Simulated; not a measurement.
# Cs2MnF6: orbital moments and g values

What g values does Cs2MnF6 have, along which axes, and how far do they hang on the level of theory?

Main program and level: unnamed code; DFT, PBE+U, plane-wave PAW, PAW set soft_2, collinear spin, scalar-relativistic.

## (1) Starting point

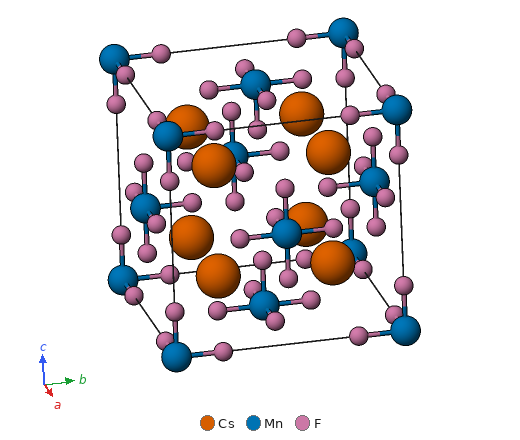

Start, viewed slightly off an axis; caesium orange, manganese blue, fluorine pink. This picture shows the conventional cell, with its axes. Some periodic images of atoms are drawn too.

The structure is a relaxed one from the Materials Project, so its cell can be off by a few per cent.

The primitive cell that is run holds one Mn ion, whose images are parallel to it.

## (2) Ground state and spin-orbit pass

One collinear run gives the spin density, also at the nuclei; a second pass then couples the two spin channels by spin-orbit coupling for several directions of the moment, which gives orbital moments and direction energies. U = 4 eV on Mn is meant to offset the tendency of semilocal functionals to spread the spin.

The input, input.yaml:

```yaml
crystal:
  lattice:
    - [0.0, 4.4541493443, 4.4541493443]
    - [4.4541493443, 0.0, 4.4541493443]
    - [4.4541493443, 4.4541493443, 0.0]
  atoms:
    - { symbol: Cs, position: [0.75, 0.75, 0.75] }
    - { symbol: Cs, position: [0.25, 0.25, 0.25] }
    - { symbol: Mn, position: [0.0, 0.0, 0.0], spin: 3.0 }
    - { symbol: F, position: [0.79594514, 0.20405486, 0.20405486] }
    - { symbol: F, position: [0.20405486, 0.79594514, 0.79594514] }
    - { symbol: F, position: [0.20405486, 0.79594514, 0.20405486] }
    - { symbol: F, position: [0.79594514, 0.79594514, 0.20405486] }
    - { symbol: F, position: [0.20405486, 0.20405486, 0.79594514] }
    - { symbol: F, position: [0.79594514, 0.20405486, 0.79594514] }
magnetization:
  spin_polarized: true
kpoints:
  mp_grid: { grid: [4, 4, 4] }
scf:
  lower_state_search: "off"
  occupations: { method: fermi_dirac, width: 0.01 }
hamiltonian:
  xc: pbe
  hubbard: [{ species: Mn, l: d, u_eff: 4 }]
output:
  efg:
    contact_densities: true
    quadrupole_moments_barn: { Cs: -0.00343, Mn: 0.33 }
  forces: true
  eigenstates:
    nscf_kmesh: { grid: [4, 4, 4] }
    top_band: c84
    magnetocrystalline_anisotropy:
      directions:
# [... lines on directions and stored grids left out ...]
```

Launch:

```console
dft run input.yaml --threads 2 --pin off --max-ram 5120MiB --backend cpu --events-out ev --progress --plain --runs-dir out
```

Numbers of over 12 decimals in the logs are rounded to 6 here.

The program printed:

```text
[...]
Cs: output.efg is read without spin–orbit coupling, which moves field gradients at and beside such atoms by some per cent and up to a factor of two; PAW files take it under magnetization.noncollinear and magnetization.spin_orbit
Engine: dft, x86_64-unknown-linux-gnu
Pseudopotentials: kind: paw
Pseudopotential: Cs, paw, valence charge 9, recommended cutoff 420 eV (normal), Cs.paw
Pseudopotential: Mn, paw, valence charge 15, recommended cutoff 420 eV (normal), Mn.paw
Pseudopotential: F, paw, valence charge 7, recommended cutoff 420 eV (normal), F.paw
Functional definition: PBE
  parameter kappa = 0.804
  parameter beta = 0.066725
  exchange = pbe_x(kappa = kappa, mu = beta*pi^2/3)
  correlation = pbe_c(beta = beta)
Crystal: 9 atoms, lattice volume = 176.736 Å³
Basis set: ecut = 420 eV, 3479 PW (Γ), exchange–correlation on 90×90×90 points (8 copies of the dense FFT grid, shifted against one another)
Bands: 48, of which v1, the nominal top of the filled ones, is band 38 counted from 1 (37 counted from 0)
Symmetry: 48 space group operations
Space group: Fm-3m (ITA 225), of the structure as read, at distance tolerance 5.6e-5 Å
Magnetic group: BNS 225.116 (UNI 1618), of the structure as read, at distance tolerance 5.6e-5 Å
k-points: 8 of 64
Non-local potential: Cs, projectors of the file, l = 0: 3, l = 1: 2, l = 2: 2, l = 3: 2
Non-local potential: Mn, projectors of the file, l = 0: 3, l = 1: 2, l = 2: 3, l = 3: 1
Non-local potential: F, projectors of the file, l = 0: 2, l = 1: 2, l = 2: 1
PAW form: soft (Blöchl's): semilocal exchange-correlation on the pseudo side does not see the compensation charge
PAW one-centre angular grid: Cs, 194 points (default); XC on 64 Gauss nodes
PAW one-centre angular grid: Mn, 590 points (default); XC on 64 Gauss nodes
PAW one-centre angular grid: F, 110 points (default); XC on 64 Gauss nodes
Initial density: superposition of atomic densities (chi_scale 0.1, normalization cell, long waves kept (reshape's long-wave potential 0.00 eV rms))
Starting moments: Σ|m| = 3 μB on 1 of 9 sites
Initial wavefunctions: pseudopotential atomic-orbital guess
Functional: x = pbe(κ = 0.804, μ = 0.219515), c = pbe(β = 0.066725)
SCF iter   1: F=—  HF=-20109.362660 eV  |F-HF|=—  |Δ(HF+E_count)|=         —  Δρ=2.12e-1 (↑1.26e-1 ↓2.12e-1)  dr2=1.97e2  dr2_m=4.39e0  M=1.167 μB ∫|m|=1.642 μB  β_m=0.30  ethr=3.10e-3  ⟨swp⟩=7.9  Hψ=3300  notcnv=0
preconditioner: auto → Kerker (q_TF=auto, 2.365 Å⁻¹)  [metal: Δε(μ)=0.006 eV  Ē_g=12.917 eV  σ=0.010 eV  W_gap=0.14  n_scr=50 (ndim 8)  ℏωp=22.9 eV  f_vac=0.099  D(μ)=45.70/eV (n_scr^D=940)]
spin=Collinear: Kerker preconditioning applied to the charge; magnetization (m = ρ↑ − ρ↓) channel mixes plain (no charge-response kernel on spin).
SCF iter   2: F=—  HF=-20099.853798 eV  |F-HF|=—  |Δ(HF+E_count)|=    9.51e0  Δρ=6.60e-2 (↑6.39e-2 ↓6.60e-2)  dr2=2.24e1  dr2_m=3.94e-1  M=3.000 μB ∫|m|=3.288 μB  β_m=0.30  ethr=3.10e-3  ⟨swp⟩=4.4  Hψ=2429  notcnv=0  defer=50
preconditioner: auto → Resta (q_TF=auto, 2.365 Å⁻¹)  ε∞=4.3  [insulator: Δε(μ)=2.287 eV  Ē_g=10.943 eV  σ=0.010 eV  W_gap=1.00  n_scr=50 (ndim 8)  ℏωp=19.9 eV  f_vac=0.090  D(μ)=0.00/eV (n_scr^D=0)  ε∞_Penn≈4.3]
spin=Collinear: Resta preconditioning applied to the charge; magnetization (m = ρ↑ − ρ↓) channel mixes plain (no charge-response kernel on spin).
SCF iter   3: F=—  HF=-20096.889027 eV  |F-HF|=—  |Δ(HF+E_count)|=    2.96e0  Δρ=4.16e-2 (↑3.00e-2 ↓4.16e-2)  dr2=7.64e0  dr2_m=2.76e-1  M=3.000 μB ∫|m|=3.379 μB  β_m=0.30  ethr=3.10e-3  ⟨swp⟩=3.9  Hψ=1738  notcnv=0  defer=66
Mixer restart at iter 3: flushing history
spin-set hold released at iteration 3 (the charge has settled, or the pull on large starting moments outlasts its swing): the magnetisation degrees of freedom join the quasi-Newton model from the next iteration; the mixer history was flushed
SCF iter   4: F=—  HF=-20096.014273 eV  |F-HF|=—  |Δ(HF+E_count)|=   8.75e-1  Δρ=1.83e-2 (↑1.48e-2 ↓1.83e-2)  dr2=1.54e0  dr2_m=2.28e-1  M=3.000 μB ∫|m|=3.464 μB  β_m=0.37  ethr=3.10e-3  ⟨swp⟩=3.3  Hψ=1694  notcnv=0  defer=66
SCF iter   5: F=—  HF=-20095.968864 eV  |F-HF|=—  |Δ(HF+E_count)|=   4.54e-2  Δρ=1.20e-2 (↑8.31e-3 ↓1.20e-2)  dr2=7.54e-1  dr2_m=7.19e-2  M=3.000 μB ∫|m|=3.440 μB  β_m=0.54  ethr=2.06e-3  ⟨swp⟩=2.6  Hψ=1082  notcnv=0  defer=71
SCF iter   6: F=—  HF=-20095.865077 eV  |F-HF|=—  |Δ(HF+E_count)|=   1.04e-1  Δρ=2.80e-3 (↑2.10e-3 ↓2.80e-3)  dr2=6.09e-2  dr2_m=2.04e-3  M=3.000 μB ∫|m|=3.402 μB  β_m=0.62  ethr=1.01e-3  ⟨swp⟩=2.7  Hψ=1474  notcnv=0  defer=74
SCF iter   7: F=—  HF=-20095.858866 eV  |F-HF|=—  |Δ(HF+E_count)|=   6.21e-3  Δρ=1.45e-3 (↑1.36e-3 ↓1.45e-3)  dr2=1.65e-2  dr2_m=1.37e-3  M=3.000 μB ∫|m|=3.380 μB  β_m=0.81  ethr=8.12e-5  ⟨swp⟩=3.0  Hψ=1493  notcnv=0  defer=74
SCF iter   8: F=—  HF=-20095.863596 eV  |F-HF|=—  |Δ(HF+E_count)|=   4.73e-3  Δρ=7.30e-4 (↑5.23e-4 ↓7.30e-4)  dr2=3.82e-3  dr2_m=2.41e-5  M=3.000 μB ∫|m|=3.365 μB  β_m=0.90  ethr=2.20e-5  ⟨swp⟩=2.8  Hψ=1196  notcnv=0  defer=74
SCF iter   9: F=—  HF=-20095.864323 eV  |F-HF|=—  |Δ(HF+E_count)|=   7.27e-4  Δρ=4.19e-4 (↑4.19e-4 ↓3.89e-4)  dr2=1.08e-3  dr2_m=2.23e-6  M=3.000 μB ∫|m|=3.358 μB  β_m=0.95  ethr=5.09e-6  ⟨swp⟩=3.0  Hψ=1201  notcnv=0  defer=74
SCF iter  10: F=—  HF=-20095.864343 eV  |F-HF|=—  |Δ(HF+E_count)|=   2.02e-5  Δρ=1.52e-4 (↑1.09e-4 ↓1.52e-4)  dr2=1.40e-4  dr2_m=1.21e-6  M=3.000 μB ∫|m|=3.359 μB  β_m=0.93  ethr=1.43e-6  ⟨swp⟩=2.0  Hψ=1370  notcnv=0  defer=74
SCF iter  11: F=—  HF=-20095.864328 eV  |F-HF|=—  |Δ(HF+E_count)|=   1.50e-5  Δρ=7.53e-5 (↑5.75e-5 ↓7.53e-5)  dr2=3.48e-5  dr2_m=1.79e-7  M=3.000 μB ∫|m|=3.359 μB  β_m=0.96  ethr=1.87e-7  ⟨swp⟩=1.6  Hψ=714  notcnv=0  defer=74
SCF iter  12: F=—  HF=-20095.864430 eV  |F-HF|=—  |Δ(HF+E_count)|=   1.02e-4  Δρ=1.39e-5 (↑9.58e-6 ↓1.39e-5)  dr2=1.11e-6  dr2_m=1.06e-8  M=3.000 μB ∫|m|=3.358 μB  β_m=0.98  ethr=4.64e-8  ⟨swp⟩=1.6  Hψ=746  notcnv=0  defer=74
SCF iter  13: F=-20095.864430 eV  HF=-20095.864430 eV  |F-HF|=6.45e-9  |Δ(HF+E_count)|=   2.45e-7  Δρ=1.47e-6 (↑8.45e-7 ↓1.47e-6)  dr2=6.99e-9  dr2_m=3.61e-10  M=3.000 μB ∫|m|=3.358 μB  ethr=1.33e-10  ⟨swp⟩=14.6  Hψ=5854  notcnv=0
SCF 1 converged in 13 iterations: F = -20095.864430 eV  dr2 = 6.99e-9
  greatest PAW one-centre occupation: 1.000 electrons in one spin orbital (limit 2), on the Mn atom at site 2 (counted from 0), in its partial waves of l = 0
NSCF: frozen V_eff on 8 k-points
Magnetocrystalline anisotropy: 0 of 8 k-points coupled
Magnetocrystalline anisotropy: 8 of 8 k-points coupled
WARN: output.eigenstates.magnetocrystalline_anisotropy: its error can be most of it. The directions' energies differ by 1.95e-8 eV, and taking the induced magnetisation to first order in the spin–orbit coupling leaves an estimated error of 6.14e-8 eV. Compare self-consistent runs with magnetization.spin_orbit
SCF converged after 13 iterations
Magnetization: 3.0000 μB (39.0000 up, 36.0000 down)
Absolute magnetization: 3.3794 μB (∫|ρ↑−ρ↓|, with the PAW one-centre terms)
Spin contamination: 0.0483 ħ² per cell (⟨S²⟩ above its minimum at these occupations)
Per-site moments (μB) at R_I (Å): [(0.00202578, 1.310117), (0.00202578, 1.310117), (2.526810, 0.749835), (0.00448138, 0.749835), (0.00448138, 0.749835), (0.00448138, 0.749835), (0.00448138, 0.749835), (0.00448138, 0.749835), (0.00448138, 0.749835)]
Free energy (F): -20095.864430 eV
Harris-Foulkes:  -20095.864430 eV  (|F-HF|=6.45e-9)
Internal energy: -20095.864430 eV  (E = F + TS)
E sigma→0 (E₀):  -20095.864430 eV
Fermi energy:    3.085982 eV
[...]
--- Forces (eV/Å), atoms counted from 1 ---
  atom   1  Cs     0.00000000    -0.00000000     0.00000000
  atom   2  Cs     0.00000000    -0.00000000     0.00000000
  atom   3  Mn     0.00000000     0.00000000     0.00000000
  atom   4  F      0.44190282     0.00000000    -0.00000000
  atom   5  F     -0.44190282    -0.00000000    -0.00000000
  atom   6  F     -0.00000000     0.44190282    -0.00000000
  atom   7  F     -0.00000000     0.00000000    -0.44190282
  atom   8  F     -0.00000000     0.00000000     0.44190282
  atom   9  F      0.00000000    -0.44190282     0.00000000
  max |Σ_I F_I| component: 2.22e-16 eV/Å
--- PAW observables at the nuclei: V_zz in 10²¹ V/m², potentials from the cell's mean, atoms counted from 1 ---
  atom   1  Cs V_zz =    -0.000000   η = 0.0000   by run symmetry: forbidden   C_q = +0.0000 MHz
            electrostatic potential = -9373.471978 V   contact ρ = 1900599.177713 e/Å³   contact ρ_s (e/Å³): all electrons +0.177739, valence +0.168573
  atom   2  Cs V_zz =    +0.000000   η = 0.0000   by run symmetry: forbidden   C_q = -0.0000 MHz
            electrostatic potential = -9373.471978 V   contact ρ = 1900599.177713 e/Å³   contact ρ_s (e/Å³): all electrons +0.177739, valence +0.168573
  atom   3  Mn V_zz =    +0.000000   η = 0.0000   by run symmetry: forbidden   C_q = +0.0000 MHz
            electrostatic potential = -3021.562887 V   contact ρ = 87803.797764 e/Å³   contact ρ_s (e/Å³): all electrons -2.642917, valence +3.841332
[...]
atom   7  F  V_zz =   +13.166778   η = 0.0000   by run symmetry: allowed
            electrostatic potential = -736.417890 V   contact ρ = 3128.089033 e/Å³   contact ρ_s (e/Å³): all electrons +0.062263, valence +0.074380
  atom   8  F  V_zz =   +13.166778   η = 0.0000   by run symmetry: allowed
            electrostatic potential = -736.417890 V   contact ρ = 3128.089033 e/Å³   contact ρ_s (e/Å³): all electrons +0.062263, valence +0.074380
  atom   9  F  V_zz =   +13.166778   η = 0.0000   by run symmetry: allowed
            electrostatic potential = -736.417890 V   contact ρ = 3128.089033 e/Å³   contact ρ_s (e/Å³): all electrons +0.062263, valence +0.074380
--- Band table (eV; the first three rows and the last of 16) ---
[...]
Occupation matrices written to <dir>
```

The job ended after 67 s (2 threads of AMD EPYC 9R14 (Zen 4), shared host; peak memory 0.77 GiB).

The cell carries 3.00 μB, S = 3/2 on each ion. Mn (atom 3) has 6 F at 1.82 Å round it and 2.53 μB in its sphere.

From the anisotropy table, summed over the spheres:

```tsv
direction	energy (meV)	orbital moment (μB)	on atom 3 (μB)
[1 0 0]	0.0000	-0.0127	-0.0196
[0 1 0]	0.0000	-0.0127	-0.0196
[0 0 1]	0.0000	-0.0127	-0.0196
[1 1 0]	0.0000	-0.0127	-0.0196
[1 0 1]	0.0000	-0.0127	-0.0196
[0 1 1]	0.0000	-0.0127	-0.0196
[1 1 1]	0.0000	-0.0127	-0.0196
```

With g(n) = 2.0023 + L(n)/S, L and S summed over the cell's ions (S = 3/2), fitted to a symmetric tensor and averaged over the point group, the principal values are:

g = 1.9939, isotropic.

The direction energies per ion, fitted to a tensor and divided by S(S − 1/2), give D = 0.

Isotropic hyperfine couplings from the spin density at the nuclei:

```tsv
atom	nucleus	atoms with this value	A_iso (MHz)
3	⁵⁵Mn	1	-144.1
4	¹⁹F	6	12.9
1	¹³³Cs	2	5.2
```

The ion's own value rests on core polarisation and comes out too small in this program at this level.

## (3) The ladder

No level is known beforehand to be right for these quantities, so the functional, U, numerical settings and the positions are varied. All functionals run on PAW datasets made for PBE.

Times are on 2 threads of AMD EPYC 9R14 (Zen 4), shared host.

```tsv
run	mesh	time	moment (μB)	g₁	g₂	g₃	D (MHz)	A_iso ⁵⁵Mn (MHz)	A_iso ¹⁹F (MHz)
PBE+U Mn 4 eV	4×4×4	67 s	3.00	1.9939	1.9939	1.9939	0	-144.1	12.9
PBE	4×4×4	62 s	3.00	1.9931	1.9931	1.9931	0	-140.4	14.1
r2SCAN	4×4×4	32 s	3.00	1.9950	1.9950	1.9950	0	-117.3	23.2
PBE+U Mn 4 eV, relaxed positions	4×4×4	67 s	3.00	1.9938	1.9938	1.9938	0	-144.2	14.5
PBE+U Mn 4 eV, smearing 0.05 eV	4×4×4	68 s	3.00	1.9939	1.9939	1.9939	0	-144.1	12.9
HSE06	3×3×3	44 s	3.00	-	-	-	-	-172.6	17.7
```

## (4) A run with a fault

One setting is now spoilt on purpose, to see whether the program objects and how far the results move.

input.yaml, as its differences from that of step 2:

```diff
@@ -25,2 +25,3 @@
   hubbard: [{ species: Mn, l: d, u_eff: 4 }]
+  pseudopotentials: { kind: nc }
 output:
```

The program printed:

```text
Error: 2 input errors — fix all and re-run
```

Wall time 0.03 s (2 threads); peak memory 0.044 GiB.

The program refused the input. The fault: these files carry no all-electron waves for contact densities or the pass. The fix: use PAW datasets.

## (5) Results

| Property | Result |
| --- | --- |
| spin | S = 3/2 on Mn (as for Mn⁴⁺ d³), 6 F at 1.82 Å |
| g | 1.9939 (isotropic) |
| D | 0 |
| A_iso on Mn, atom 3 | -144.1 MHz (⁵⁵Mn) |
| A_iso on F, atom 4 | 12.9 MHz (¹⁹F), unsettled: 12.9 to 23.2 over the runs |
| A_iso on Cs, atom 1 | 5.2 MHz (¹³³Cs), unsettled: 3.2 to 5.9 over the runs |

As a paramagnet of local spins, Cs2MnF6 has S = 3/2 on each ion and g = 1.9939 (isotropic), with D = 0 by symmetry (PBE+U Mn 4 eV); the run puts the contact coupling on Mn at -144 MHz. The shift is negative: in a shell less than half full the orbital moment opposes the spin. The mean g shift is -0.009 at U = 0 eV and -0.008 at U = 4 eV. The run with smearing 0.05 eV moves g by less than 0.0001. Over the levels the principal g values move by up to 0.0020. The hybrid run has a coarser mesh, so its couplings may mix the effects of exchange and sampling. The ion's own sphere gives a mean shift of -0.013 against -0.008 for the cell: the other atoms hold an orbital moment of opposite sign that cancels part of the ion's. Relaxing the positions moves the mean g by -0.0000. Orbital moments are counted in the atomic spheres alone. The contact coupling of a d ion comes from core polarisation, which the runs underestimate, at times by more than half, by the functional and perhaps by the program's treatment of the core; the orbital part of the hyperfine coupling isn't included. Contact couplings are scalar-relativistic, without spin-orbit terms, which matters on the heavy nuclei. The parallel pattern is a device, not a claim about the crystal's order. In it the couplings also hold the fields sent by neighbouring ions, which cancel in part in other patterns, so they aren't those of a dilute ion.

[Logs are printed without paths, hosts, clocks, repeated set-up lines and the standing remarks that a program may print on its own settings, such as how far it seeks lower states.]

[Hosts, paths, dates, database ids (printed as entryN), source tags and the programs' standing remarks are cut or masked in the printed files.]

[A later check with an all-electron program, on Mn²⁺ in one crystal, gave about the same coupling, so for Mn the shortfall against experiment is probably not the program's treatment of the core; other ions were not checked so.]
